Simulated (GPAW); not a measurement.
Two runs for the P K edge of atom 2 in SnP (I4mm). Run A: GPAW, LDA, excited-electron core hole (neutral cell), 12-atom cell with 6.8 Å between holes, 6×6×5 k points, dipole transitions, Gaussian full width 0.9 eV up to 4 eV, rising linearly to 3.5 eV at 25 eV. Run B differs in one choice.

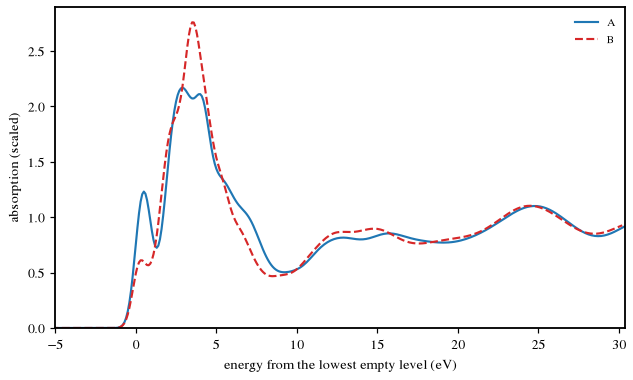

Energy from the lowest empty level; intensity scaled to a mean of 1 over the first 20 eV.

Question: What was changed?
a) the size of the supercell
b) the volume of the cell
c) the plane-wave cutoff
d) the broadening

(a): run B changes the supercell atoms from 12 to 4, and the k mesh follows the cell. The scaled spectrum changes by 17 % r.m.s. The highest intensity below 16 eV goes from 2.9 eV (2.17) to 3.5 eV (2.76). Other settings could leave a like mark; this is the one that was changed.

Wall times of the underlying runs (GPAW, LDA, SnP, cutoff 430 eV), all on 4 MPI ranks of Arm Neoverse V2, shared host:

| run | atoms | k-mesh | spectrum's k-mesh | empty bands | core hole | wall time |
| --- | --- | --- | --- | --- | --- | --- |
| SCF | 2 | 9×9×9 | – | – | – | 5 s |
| core-level spectrum | 12 | 5×5×4 | 6×6×5 | 159 | XCH | 10 min |
| core-level spectrum (altered settings) | 4 | 6×6×5 | 8×8×6 | 55 | XCH | 42 s |

[Hosts, paths, dates, database ids (printed as entryN), source tags and the programs' standing remarks are cut or masked in the printed files.]

[Lists of maxima count a maximum above −3 eV only where it reaches 4 % of the highest in the window and stands out from its surroundings by 2 % of it (1.5 % where it reaches 55 %); shoulders and weaker maxima are passed over, and of the rest the first, up to two pre-edge ones and the few strongest are named.]
